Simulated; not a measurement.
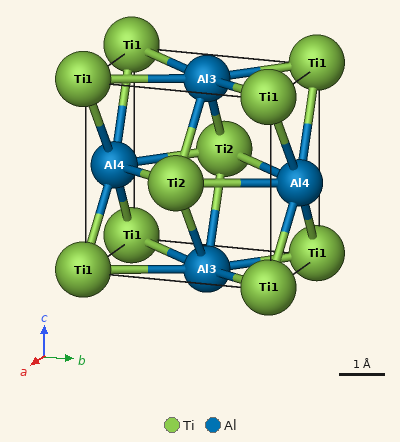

Fig. 1: The structure (ball-and-stick view of the cell of the calculation, seen slightly off an axis; atoms are numbered from 1 in the order of the input). An atom can appear more than once, as a periodic image.

Run report: TiAl, single-point calculation

System: TiAl (P4mm, 4 atoms in the cell).
Method: DFT PBEsol, scalar-relativistic, plane waves, PAW, no spin polarisation.

The structure derives from a Materials Project entry. It belongs to a series of runs on one base structure; here: mode 8 (322.6 1/cm) frozen in, largest displacement +0.150 A. Figures and captions count atoms from 1; the log counts them from 0 in places.

## The program's output
```
Engine: dft, x86_64-unknown-linux-gnu
Pseudopotentials: kind: paw
Pseudopotential: Ti, paw, valence charge 12, recommended cutoff 420 eV (normal), Ti.paw
Pseudopotential: Al, paw, valence charge 3, recommended cutoff 420 eV (normal), Al.paw
Functional definition: PBEsol
  exchange = pbesol_x
  correlation = pbesol_c
Crystal: 4 atoms, lattice volume = 62.898 Å³
Basis set: ecut = 420 eV, 1243 PW (Γ), exchange–correlation on 48×60×60 points (8 copies of the dense FFT grid, shifted against one another)
Bands: 19, of which v1, the nominal top of the filled ones, is band 15 counted from 1 (14 counted from 0)
Symmetry: 8 space group operations
Space group: P4mm (ITA 99), of the structure as read, at distance tolerance 4.0e-5 Å
k-points: 627 of 3920 (time reversal used)
Non-local potential: Ti, projectors of the file, l = 0: 3, l = 1: 2, l = 2: 3, l = 3: 1
Non-local potential: Al, projectors of the file, l = 0: 2, l = 1: 2, l = 2: 1
PAW form: soft (Blöchl's): semilocal exchange-correlation on the pseudo side does not see the compensation charge
PAW frozen core: Ti, regenerated for the run's functional, and the local potential with it (the file was generated under x = pbe(κ = 0.804, μ = 0.2195149727645171), c = pbe(β = 0.06672455060314922))
PAW frozen core: Al, regenerated for the run's functional, and the local potential with it (the file was generated under x = pbe(κ = 0.804, μ = 0.2195149727645171), c = pbe(β = 0.06672455060314922))
PAW one-centre angular grid: Ti, 590 points (default); XC on 64 Gauss nodes
PAW one-centre angular grid: Al, 110 points (default); XC on 64 Gauss nodes
Initial density: superposition of atomic densities (neutral atoms: chi_scale 0, normalization atom), corrected by the library's trained network
Initial wavefunctions: pseudopotential atomic-orbital guess
Functional: x = pbesol(κ = 0.804, μ = 0.12345679012345678), c = pbesol(β = 0.046)
SCF iter   1: F=—  HF=-5997.641541 eV  |F-HF|=—  |Δ(HF+E_count)|=         —  Δρ=5.08e-3  dr2=2.35e-2  ethr=1.77e-3  ⟨swp⟩=5.3  Hψ=56408  notcnv=0
preconditioner: auto → Kerker (q_TF=auto, 2.412 Å⁻¹)  [metal: Δε(μ)=0.001 eV  Ē_g=3.808 eV  σ=0.150 eV  W_gap=0.01  n_scr=10 (ndim 8)  ℏωp=17.5 eV  f_vac=0.000  D(μ)=4.84/eV (n_scr^D=62)]
SCF iter   2: F=—  HF=-5997.636481 eV  |F-HF|=—  |Δ(HF+E_count)|=   5.06e-3  Δρ=2.77e-3  dr2=6.06e-3  ethr=7.83e-5  ⟨swp⟩=1.1  Hψ=16964  notcnv=0
SCF iter   3: F=—  HF=-5997.634678 eV  |F-HF|=—  |Δ(HF+E_count)|=   1.80e-3  Δρ=6.34e-4  dr2=4.64e-4  ethr=2.02e-5  ⟨swp⟩=2.1  Hψ=15747  notcnv=0
SCF iter   4: F=—  HF=-5997.634539 eV  |F-HF|=—  |Δ(HF+E_count)|=   1.38e-4  Δρ=2.08e-4  dr2=2.27e-5  ethr=1.55e-6  ⟨swp⟩=2.0  Hψ=16457  notcnv=0
SCF iter   5: F=—  HF=-5997.634558 eV  |F-HF|=—  |Δ(HF+E_count)|=   1.89e-5  Δρ=3.71e-5  dr2=7.80e-7  ethr=7.56e-8  ⟨swp⟩=2.8  Hψ=21536  notcnv=0
SCF iter   6: F=-5997.634558 eV  HF=-5997.634558 eV  |F-HF|=1.61e-8  |Δ(HF+E_count)|=   2.63e-7  Δρ=8.32e-6  dr2=2.79e-8  ethr=3.33e-10  ⟨swp⟩=8.5  Hψ=74059  notcnv=0
SCF 1 converged in 6 iterations: F = -5997.634558 eV  dr2 = 2.79e-8
  greatest PAW one-centre occupation: 0.999 electrons in one spin orbital (limit 2), on the Ti atom at site 1 (counted from 0), in its partial waves of l = 0
```

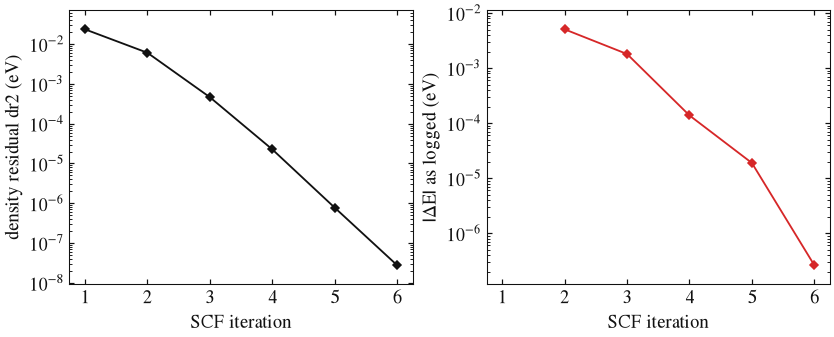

Fig. 2: Convergence of the self-consistent field: density residual dr2 and size of the energy change against the SCF iteration. The residual falls at every step.

```
SCF converged after 6 iterations
Free energy (F): -5997.634558 eV
Harris-Foulkes:  -5997.634558 eV  (|F-HF|=1.61e-8)
Internal energy: -5997.579692 eV  (E = F + TS)
E sigma→0 (E₀):  -5997.607125 eV
Entropy (-TS):   -0.054866 eV (-13.717 meV/atom)
Fermi energy:    11.601794 eV
--- Per-component energies (eV) ---
  E_band       = -316.724814
  E_kinetic    = 595.521775
  E_local      = -2030.109418  (includes V_loc(G=0)·N_el)
  E_nonlocal   = 41.952747
  E_hartree    = 865.054996
  E_xc         = -274.095297
  E_vxc        = -303.754191  (∫ρ·V_xc dr)
  E_paw        = -2956.186775  (= ΣΔE_a)
  E_vpaw       = -350.444764  (= ΣTr[D̂ρ^β])
  E_aug_tail   = 0.000216  (compensation charges beyond the density's cutoff)
  E_ewald      = -2240.034982
  E_core_change = 0.317047  (= ΣΔE_core)
  E_smearing   = -0.054866  (= −TS)
  E_closure    = 0.000000  (closes the sum)
  Σ components = -5997.634558   (vs F -5997.634558, Δ=0.00e0)
--- Forces (eV/Å), atoms counted from 1 ---
  atom   1  Ti    -0.00000000     0.00000000     1.53413492
  atom   2  Ti    -0.00000000     0.00000000     1.53413492
  atom   3  Al     0.00000000    -0.00000000    -1.53414631
  atom   4  Al     0.00000000    -0.00000000    -1.53414631
  max |Σ_I F_I| component: 2.28e-5 eV/Å
--- Stress (GPa, compression-positive) ---
        3.228381       0.000000      -0.000000
        0.000000       3.218319       0.000000
        0.000000       0.000000       0.434712
  P = ⅓ Tr σ = 2.2938 GPa (22.938 kbar)
--- Band table (eV; the first three rows and the last of 627) ---
  k-point 0: bands = ["-44.9534", "-44.9204", "-21.4354", "-21.4239", "-21.2716", "-21.2712", "-21.2633", "-21.2378", "2.2967", "6.6011", "9.4056", "9.5326", "10.0869", "10.1016", "10.2688", "12.2337", "12.3411", "13.4162", "13.4441"]
  k-point 1: bands = ["-44.9530", "-44.9208", "-21.4336", "-21.4220", "-21.2738", "-21.2708", "-21.2654", "-21.2382", "2.3383", "6.5610", "9.1926", "9.5619", "10.0871", "10.1031", "10.4770", "12.2373", "12.3489", "13.3551", "13.3715"]
  k-point 2: bands = ["-44.9518", "-44.9220", "-21.4280", "-21.4165", "-21.2804", "-21.2718", "-21.2696", "-21.2395", "2.4622", "6.4172", "8.9047", "9.5877", "10.0681", "10.1233", "10.8354", "12.2446", "12.3774", "13.1607", "13.2123"]
  k-point 626: bands = ["-44.9204", "-44.9203", "-21.4350", "-21.4348", "-21.4344", "-21.4239", "-21.2382", "-21.2299", "6.5309", "6.6014", "9.4051", "9.5185", "9.5191", "9.5329", "10.1940", "10.2682", "12.2337", "12.3408", "12.4184"]
```

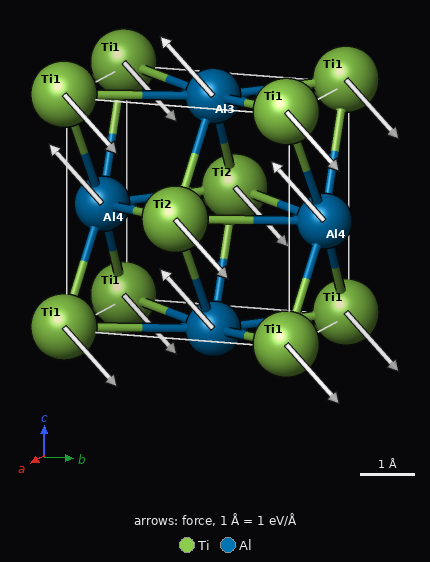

Fig. 3: Forces on the atoms as white arrows (ball-and-stick view of the cell of the calculation, seen slightly off an axis; atoms are numbered from 1 in the order of the input). The largest act on Al3, Al4 (1.53 eV/Å); Ti1, Ti2 (1.53 eV/Å). The geometry is not a stationary point of this energy.

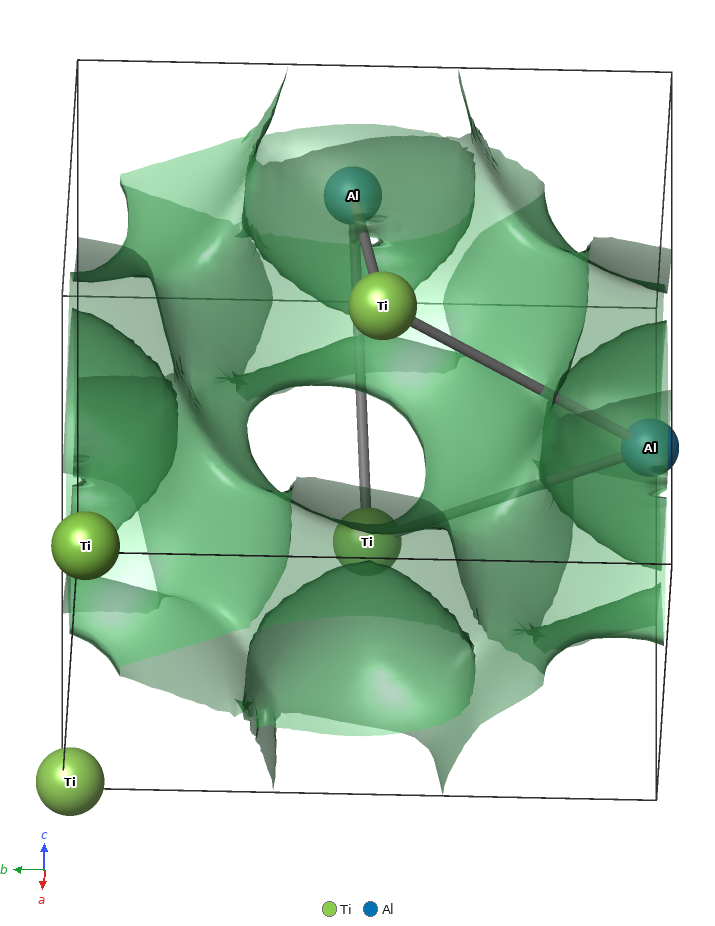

Fig. 4: Isosurface of the ELF at 0.5 (green), seen at an oblique angle. Core shells and regions of very low density are left out. Sticks mark near contacts. The outline is the calculation cell. Values along the shortest contacts: Ti–Al (2.61 Å): the ELF is about 0.25 at the midpoint; no shared electron pair. Ti–Al (2.88 Å): the ELF is about 0.30 at the midpoint; no shared electron pair. In a PAW calculation such maps are meaningful between the atoms, not at the nuclei.

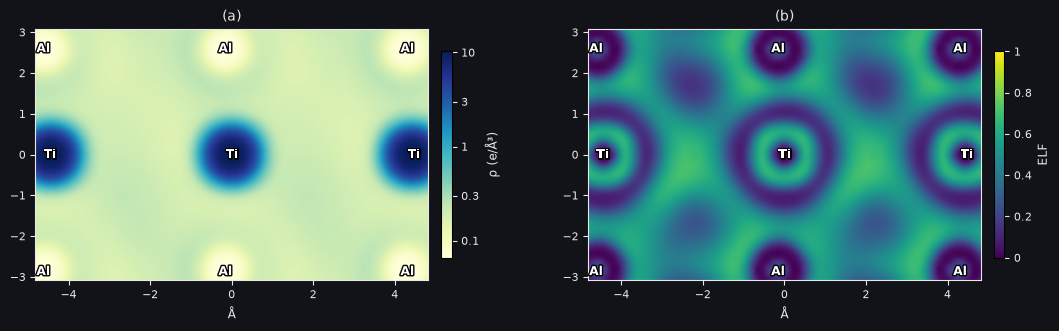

Fig. 5: (a) valence pseudo-density; (b) electron localisation function on the (110) plane of the calculation cell. Atoms in the plane: Ti and Al. Ti–Al (2.61 Å): the density is about 0.24 e/Å³ at the midpoint; the ELF is about 0.25 at the midpoint (no shared electron pair). Ti–Al (2.88 Å): ρ is about 0.17 e/Å³ halfway; the ELF is about 0.30 at the midpoint (no shared electron pair). Away from the nuclei the density in this plane falls to 0.16 e/Å³ at its lowest. The strong features right at Ti lie inside the PAW spheres (semicore, d or f shells) and say nothing about bonding.

This output came from the following input.

## The input
```yaml
crystal:
  lattice:
    - [-3.1564740774, 0.0, 0.0]
    - [0.0, 3.1564740774, 3.1564740774]
    - [0.0, 3.1564740774, -3.1564740774]
  atoms:
    - { symbol: Ti, position: [1.0, -0.0133933598, 0.0133933598] }
    - { symbol: Ti, position: [1.0, 0.4866066402, 0.5133933598] }
    - { symbol: Al, position: [0.5, 0.5237606894, -0.0237606894] }
    - { symbol: Al, position: [0.5, 0.0237606894, 0.4762393106] }
basis:
  ecutwfc: 420
kpoints:
  mp_grid: { grid: [20, 14, 14] }
hamiltonian:
  xc: pbesol
scf:
  occupations: { method: gaussian, width: 0.15 }
output:
  forces: true
  stress: true
  eigenvalues: true
  write_density: true
  write_potential: true
  elf: true
  volumetric_format: npy
```

Launched with:
```bash
dft run input.yaml --threads 2 --pin off --max-ram 5120MiB --backend cpu --events-out ev --progress --plain --runs-dir out
```

## Results in brief

```tsv
quantity	value
outcome	converged
space group (tolerance 0.01 Å)	P4mm (99)
electrons treated	30
free energy	−5997.6346 eV
Fermi energy	11.602 eV
gap on the k-point mesh	none (metallic)
pressure	2.29 GPa
largest force (length of the vector)	1.534 eV/Å
hardware	2 threads of AMD EPYC (Zen 5), 64 GiB of memory available, shared host
wall time	13 s (CPU time 26 s)
peak memory	1 GiB
```
